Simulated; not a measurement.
# Lattice dynamics of ThMg2 (Fd-3m), part 2 of 2

How does ThMg2 (Fd-3m) vibrate, and is this structure a minimum?

DFT PBEsol, scalar-relativistic, plane waves, PAW.

So far. Step 3 (Relaxing to small forces for the phonons): The forces vanish by symmetry. The volume is held at 26.23 Å³/atom, so a pressure of -1.92 GPa remains at this level. Step 4 (Modes at Γ): Before it was imposed, the acoustic sum rule was missed by 2.9e-5 eV/Å². Small misses are needed for a sound result but don't prove that mesh and cutoff are converged. The lowest optical mode is real, 48.9 cm⁻¹.

## 5. Phonons on a q mesh

Stability and thermal properties need the whole zone. Linear response on a 2×2×2 q mesh gives force constants as far as a supercell of that size would.

input.yaml

```yaml
crystal:
  lattice:
    - [0.0, 4.285, 4.285]
    - [4.285, 0.0, 4.285]
    - [4.285, 4.285, 0.0]
  atoms:
    - { symbol: Mg, position: [0.625, 0.625, 0.625] }
    - { symbol: Mg, position: [0.125, 0.625, 0.625] }
    - { symbol: Mg, position: [0.625, 0.625, 0.125] }
    - { symbol: Mg, position: [0.625, 0.125, 0.625] }
    - { symbol: Th, position: [0.0, 0.0, 0.0] }
    - { symbol: Th, position: [0.25, 0.25, 0.25] }
kpoints:
  mp_grid: { grid: [8, 8, 8] }
hamiltonian:
  xc: pbesol
scf:
  occupations: { method: methfessel_paxton, width: 0.2 }
output:
  eigenvalues: true
phonons:
  method: dfpt
  qmesh: [2, 2, 2]
  temperatures: { t_max: 400, t_step: 50 }
  qpath:
    path:
      - [[0.0, 0.0, 0.0], [0.5, 0.0, 0.5], [0.625, 0.25, 0.625]]
      - [[0.375, 0.375, 0.75], [0.0, 0.0, 0.0], [0.5, 0.5, 0.5], [0.5, 0.25, 0.75], [0.5, 0.0, 0.5]]
    npoints: 10
```

Command:

```bash
$ dft run input.yaml --threads 4 --pin off --max-ram 16384MiB --backend cpu --events-out ev --progress --plain --runs-dir out
```

Numbers of over 12 decimals in the logs are rounded to 6 here.

The log of the run:

```text
Warning: phonons: the dynamical matrix that this run interpolates holds no multipole term above the dipole-dipole one, and a site of this crystal is no centre of inversion, so its interpolated transverse optical and acoustic branches and sound speeds can stay off near Gamma, and the density of states and the thermodynamics with them. What a run solves at a wave vector of phonons.qpoints, Gamma apart, where the deck admits one, is free of this, and under fd what a larger phonons.supercell samples
[...]
Crystal: 6 atoms, lattice volume = 157.356 Å³
Basis set: ecut = 420 eV, 3119 PW (Γ), exchange–correlation on 96×96×96 points (8 copies of the dense FFT grid, shifted against one another)
Bands: 39, of which v1, the nominal top of the filled ones, is band 32 counted from 1 (31 counted from 0)
Symmetry: 48 space group operations
k-points: 29 of 512
[...]
SCF iter   1: F=—  HF=-33760.196138 eV  |F-HF|=—  |Δ(HF+E_count)|=         —  Δρ=2.63e-3  dr2=1.73e-2  ethr=1.77e-3  ⟨swp⟩=9.2  Hψ=4989  notcnv=0
[...]
SCF iter   9: F=-33760.190715 eV  HF=-33760.190715 eV  |F-HF|=2.18e-11  |Δ(HF+E_count)|=  1.46e-11  S|Δr|=    0.00e0  Δρ=3.23e-8  dr2=1.73e-12  ethr=1.00e-12  ⟨swp⟩=11.7  Hψ=6132  notcnv=0
SCF 1 converged in 9 iterations: F = -33760.190715 eV  dr2 = 1.73e-12
[...]
iter 1 solved again at ethr=7.28e-7 eV; its pass at ethr=3.10e-3 eV (dr2=4.66e-4 eV) is discarded
SCF iter   1: F=—  HF=-33760.190651 eV  |F-HF|=—  |Δ(HF+E_count)|=         —  Δρ=7.38e-7  dr2=5.76e-10  ethr=7.28e-7  ⟨swp⟩=5.0  Hψ=8262  notcnv=0
eigensolver tolerance schedule: the retry pair's looser diagonalisation over-reported the residual by 808595.33 of it (diagonalisation noise at an unbounded share of the residual, at the tolerance the schedule requests for it); recorded, not acted on — ethr = c·dr2/N_el stays at c = 1.0e-1
[...]
SCF iter   2: F=—  HF=-33760.190715 eV  |F-HF|=—  |Δ(HF+E_count)|=   6.45e-5  S|Δr|=    0.00e0  Δρ=2.92e-7  dr2=7.74e-11  ethr=1.00e-12  ⟨swp⟩=5.1  Hψ=3856  notcnv=0
[...]
SCF iter   5: F=-33760.190715 eV  HF=-33760.190715 eV  |F-HF|=7.28e-12  |Δ(HF+E_count)|=    0.00e0  S|Δr|=    0.00e0  Δρ=8.35e-8  dr2=8.05e-12  ethr=1.00e-12  ⟨swp⟩=2.8  Hψ=1636  notcnv=0
SCF 2 converged in 5 iterations: F = -33760.190715 eV  dr2 = 8.05e-12
[...]
phonons: the bands overlap, so this run is a metal and interpolates without the dipole-dipole term. If the crystal is really an insulator or semiconductor, its LO-TO splitting is missing
NSCF: frozen V_eff on 29 k-points
WARN: eigensolver did not converge (k=26): 1 band(s) unlocked after 2 eigensolves, warm-restarted (20 sweeps on the last) at ethr=1.51e-12 eV (storage-precision floor; scheduled 1.00e-12 eV) (lowest unlocked band 38, counted from 0; max residual 2.52e-5 eV among the unlocked bands, 2.52e-5 eV over every band; other slots of this pass that fall short are told together in one closing line; warning suppressed until the next SCF loop or pass starts)
[...]
DFPT response loops at q = (0, 0, 0) (fractional): preconditioner auto → Kerker (q_TF=auto, 2.348 Å⁻¹) (partly filled bands, converged f_vac=0.000); β = 1.00, the filter's whole step (`scf.mixing.beta` (0.50) is not read by the response loops under this deck's `scf.mixing.preconditioner`; to damp them name `kerker` or `kerker_dos`, under which they read `scf.mixing.beta`, and type it under 1.00, their step now; both keys bind the ground state too); Broyden in place of MSR1
[...]
SCF converged after 9 iterations
[...]
Free energy (F): -33760.190715 eV
[...]
Internal energy: -33760.191472 eV  (E = F + TS)
E sigma→0 (E₀):  -33760.190904 eV
Entropy (-TS):   0.000756 eV (0.126 meV/atom)
Fermi energy:    9.490352 eV
[...]
--- Band table (eV; the first three rows and the last of 29) ---
  k-point 0: bands = [... 28 lower, 8.3108, 8.3108, 8.4313, 8.7816, 8.7816, 8.7816, 9.9663, 10.8774, ... 3 higher]
  k-point 1: bands = [... 28 lower, 8.3299, 8.6678, 8.6678, 8.8026, 8.8026, 9.1923, 10.3107, 10.7518, ... 3 higher]
  k-point 2: bands = [... 28 lower, 7.9411, 8.7761, 8.7761, 9.2476, 9.2476, 9.8589, 10.5469, 10.6321, ... 3 higher]
  k-point 28: bands = [... 28 lower, 8.3179, 8.3179, 9.6010, 9.6010, 9.8622, 9.8622, 10.3416, 10.3416, ... 3 higher]
--- Phonons (Γ-DFPT): 2 representative perturbations + reference (Σ response iterations 6) ---
  ASR residual: 7.611e-5 → 0.000e0 eV/Å²; symmetrization residual: 1.835e-6 eV/Å²
  ASR residual per site (eV/Å²): 2.63e-5 2.63e-5 2.63e-5 2.63e-5 7.61e-5 7.61e-5
[...]
--- Phonons (arbitrary-q DFPT): 3 irreducible q on the 2×2×2 mesh ---
  q = [0.0000, 0.0000, 0.0000] (star 1, of the zone-centre solve; hermiticity 9.85e-7, symmetrization 2.54e-12): -0.00 0.00 0.00 48.85 48.85 48.85 139.00 139.00 139.00 148.74 148.74 148.74 215.52 215.52 248.87 248.87 248.87 328.38
  q = [0.0000, 0.0000, -0.5000] (star 4, 4 solved perturbations in 710 linear systems a pass and spin channel, the states on 260 of 512 k-point pairs; hermiticity 3.22e-7, symmetrization 8.09e-11): 39.25 39.25 51.72 51.72 60.15 66.83 137.31 137.31 150.07 184.16 184.16 186.70 186.70 196.11 231.56 235.33 235.33 302.05
[...]
sum rule: each row above includes the acoustic sum rule's correction from the zone centre's row sums; it moved no ω² by more than (0.57 cm⁻¹)²
  mesh force constants: q→R imaginary residual 1.17e-17; ASR residual 7.611e-5 → 0.000e0 eV/Å²; symmetrization residual 2.665e-15 eV/Å²
  interpolated dispersion: 62 rows × 18 modes
  density of states and harmonic sums: on the 14×14×14 q-mesh, interpolated from the force constants of a 2×2×2 supercell (no non-analytic term)
  largest difference from the sums on the solved wave vectors: F 2.87e-2 eV, S 1.04e-4 and C_V 3.22e-5 eV/K
  zero-point energy: 0.165872 eV/cell   skipped modes (ω ≤ 0): 3   left out of the sums: 6.07e-5 of the cell's modes: C_V's classical limit lies that fraction below 3 k_B per atom; for a crystal, a wire or a layer, F and S can be off by more, and a phonons.interpolated_qmesh denser along its periods is the remedy for the sampling
```

The job ended after 6.8 min (4 threads of Arm Neoverse V2, shared host; peak memory 4.2 GiB; 27 min of CPU time).

Numbers from this step:

```yaml
sum_rule_residual_before_enforcement: 7.61e-5 eV/Å²
lowest_frequency_on_the_path: 0 cm⁻¹
highest_frequency_on_the_path_or_at_a_solved_wavevector: 328.4 cm⁻¹
mean_frequency: 148.7 cm⁻¹
debye_temperature_second_moment: 313 K
logarithmic_mean_frequency: 122.6 cm⁻¹
lowest_mode_on_the_q_mesh_acoustic_modes_at_gamma_apart: 39.25 cm⁻¹
zero_point_energy_per_atom: 27.65 meV
heat_capacity_at_300_k: 23.66 J/(mol atoms K)
vibrational_entropy_at_300_k: 38.85 J/(mol atoms K)
edges_of_the_widest_gap_between_branches_on_path_and_mesh: 66.8, 137.3 cm⁻¹
```

Frequencies (cm⁻¹) solved at each irreducible wavevector; negative means imaginary. Frequencies by wavevector, by row:

```csv
q in reciprocal lattice units,star,mode 1,mode 2,mode 3,mode 4,mode 16,mode 17,mode 18
0 0 0,1,0,0,0,48.9,248.9,248.9,328.4
0 0 -0.5,4,39.2,39.2,51.7,51.7,235.3,235.3,302.1
0 -0.5 -0.5,3,42.6,42.6,58.6,58.6,210.2,275.1,275.1
```

Interpolated from a 2×2×2 q mesh. Phonon branches along the path, in cm⁻¹:

```csv
point,branch 1,branch 2,branch 3,branch 4,branch 15,branch 16,branch 17,branch 18
Γ,0,0,0,49,249,249,249,328
X,43,43,59,59,210,210,275,275
U,42,52,55,56,219,220,264,282
jump to K,42,52,55,56,219,220,264,282
Γ,0,0,0,49,249,249,249,328
L,39,39,52,52,232,235,235,302
W,50,50,54,54,221,221,272,272
X,43,43,59,59,210,210,275,275
```

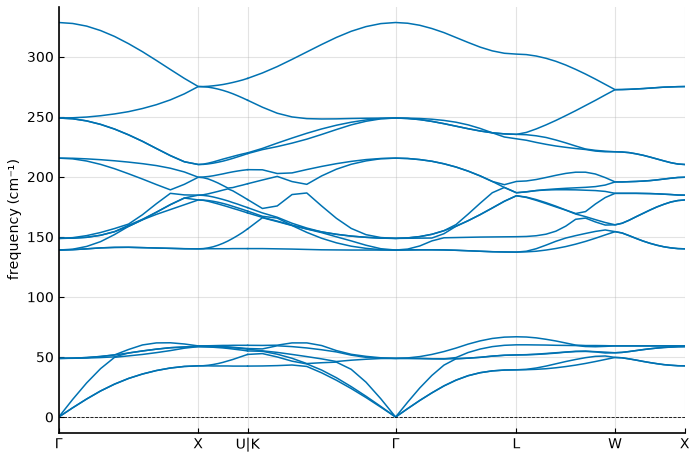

Phonon branches along the path.

The phonon density of states has structure finer than the step of the table below, so its rows give means over 20 cm⁻¹, whole bins alone (the curve runs from 2.5 to 328 cm⁻¹). Peaks (cm⁻¹: height): 57.5: 0.308, 142.5: 0.192, 152.5: 0.151, 202.5: 0.130, 222.5: 0.1000.

Tetrahedra on a 14×14×14 mesh, mean over bins of 5 cm-1. Interpolated from a 2×2×2 q mesh. Table of phonon density of states by wavenumber; means over each step:

```csv
wavenumber (cm⁻¹),phonon density of states (1/cm⁻¹/cell)
20,0.00875
40,0.121
60,0.170
80,3.9e-4
100,0
120,0
140,0.0924
160,0.116
180,0.0927
200,0.0903
220,0.0668
240,0.0593
260,0.0310
280,0.0163
300,0.0273
```

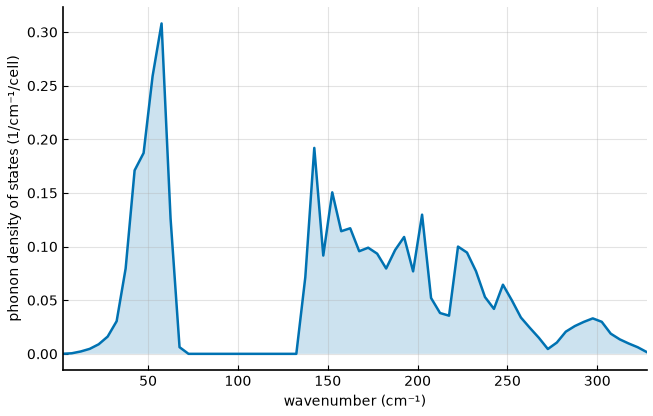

Phonon density of states against wavenumber.

The partial phonon density of states has structure finer than the step of the table below, so its rows give means over 20 cm⁻¹, whole bins alone (the curve runs from -10 to 348 cm⁻¹). Peaks (cm⁻¹: height): Mg 141.0: 0.168, 152.2: 0.148, 161.2: 0.157, 172.5: 0.130, 201.8: 0.109, 224.3: 0.0973, 298.7: 0.0320; Th 57.6: 0.276.

Phonopy on the run's constants, 11x11x11 mesh, Gaussian sigma 2.6 cm-1. Interpolated from a 2×2×2 q mesh. The partial phonon density of states by wavenumber; means over each step; values in 1/cm⁻¹/cell:

```csv
wavenumber (cm⁻¹),Mg,Th
0,4.5e-5,2.2e-4
20,0.00115,0.00751
40,0.00482,0.114
60,0.00165,0.170
80,8.3e-7,3.0e-4
100,0,0
120,1.9e-5,1.4e-6
140,0.0888,0.00391
160,0.111,0.00147
180,0.0948,0.00119
200,0.0894,6.9e-4
220,0.0669,2.0e-4
240,0.0588,2.0e-4
260,0.0311,2.0e-5
280,0.0162,0
300,0.0273,0
320,0.00804,0
```

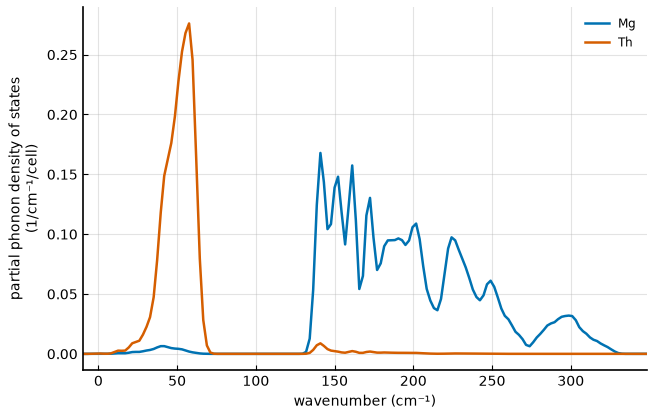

Partial phonon density of states against wavenumber.

Harmonic thermodynamic functions per atom, from the density of states. Interpolated from a 2×2×2 q mesh. Thermodynamic functions, by row:

```csv
T (K),F_vib (meV/atom),S (J/mol-atom/K),C_V (J/mol-atom/K)
0,27.65,0,0
50,26.37,6.673,9.329
100,20.53,15.71,16.9
200,-3.41,29.52,22.24
300,-39.12,38.85,23.66
400,-83.12,45.75,24.2
```

Harmonic mean-square displacement, third of the trace. Interpolated from a 2×2×2 q mesh. Mean square displacements, by row:

```csv
T (K),Mg1 U_eq (Å²),Mg2 U_eq (Å²),Mg3 U_eq (Å²),Mg4 U_eq (Å²),Th5 U_eq (Å²),Th6 U_eq (Å²)
0,0.00387,0.00387,0.00387,0.00387,0.00147,0.00147
100,0.00528,0.00528,0.00528,0.00528,0.00463,0.00463
300,0.01197,0.01197,0.01197,0.01197,0.01343,0.01343
600,0.02313,0.02313,0.02313,0.02313,0.02678,0.02678
```

Symmetry leaves 3 wavevectors to solve. The lowest mode among them, the acoustic zeros apart, lies at q = (0, 0, -0.5) and is real, 39.2 cm⁻¹.

## 6. What came out

| Quantity | Value |
| --- | --- |
| space group (within 0.01 Å) | Fd-3m |
| volume per atom | 26.2 Å³ |
| electronic character | no gap on this mesh |
| highest optical mode at the zone centre (no LO-TO term) | 328 cm⁻¹ |
| lowest optical zone-centre mode | 48.9 cm⁻¹ |
| lowest mode on the q mesh (acoustic modes at Γ apart) | 39.2 cm⁻¹ |
| highest frequency on the path or at a solved wavevector | 328 cm⁻¹ |
| zero-point energy per atom | 27.6 meV |
| heat capacity at 300 K | 23.7 J/(mol atoms K) |
| vibrational entropy at 300 K | 38.9 J/(mol atoms K) |
| Debye temperature (second moment) | 313 K |
| imaginary modes on the 2×2×2 q mesh | none |

In words: The structure is a minimum as far as tested: no mode is imaginary at the 3 irreducible wavevectors of the 2×2×2 mesh, and the softest away from the acoustic zeros lies at 39 cm⁻¹. The optical modes at Γ span 49 to 328 cm⁻¹. The highest mode in this list at Γ, 328.4 cm⁻¹, is mostly motion of Mg (100 % of the kinetic energy). On the path and the mesh, the widest gap between branches runs from 67 to 137 cm⁻¹. The volume was held at that of the database entry and not relaxed, so the modes belong to a cell under -1.92 GPa at this level. With no gap, or one that is small against the smearing, the frequencies hang on the k mesh and the smearing, most of all near Kohn anomalies. Spin-orbit coupling is left out, which can matter for the heavy elements here. A phonon run warned that its eigensolver left some bands unconverged in a pass. These are harmonic frequencies at zero temperature: anharmonic shifts, linewidths and thermal expansion are left out.

[Logs are printed without paths, hosts, clocks, repeated set-up lines and the standing remarks that a program may print on its own settings, such as how far it seeks lower states.]

[Hosts, paths, dates, database ids (printed as entryN), source tags and the programs' standing remarks are cut or masked in the printed files.]
